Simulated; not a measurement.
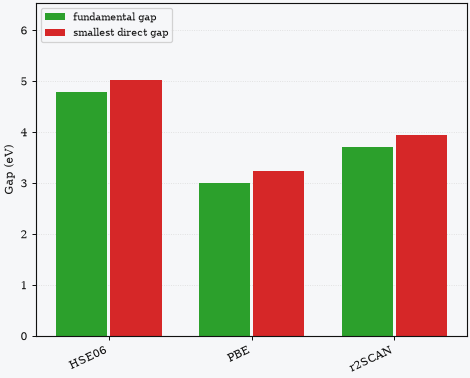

Gaps of Ga₂O₃, space group R-3c (No. 167), 10 atoms in the cell, epitaxial (xy) strain −1.0%, at several levels of theory on one cell (plane waves and PAW; edges over the mesh and the special points).

### How does the gap depend on the level, and does its kind change?

In rising order: PBE 3.00 eV, r2SCAN 3.71 eV and HSE06 4.78 eV. It is indirect at every level.

Time and hardware: 3 timed runs behind this took 3.6 s to 1.9 min of wall time each, on 2 threads of AMD EPYC 7R13 (Zen 3), plus one NVIDIA H100 GPU for one of the runs. Shared hosts; development build.
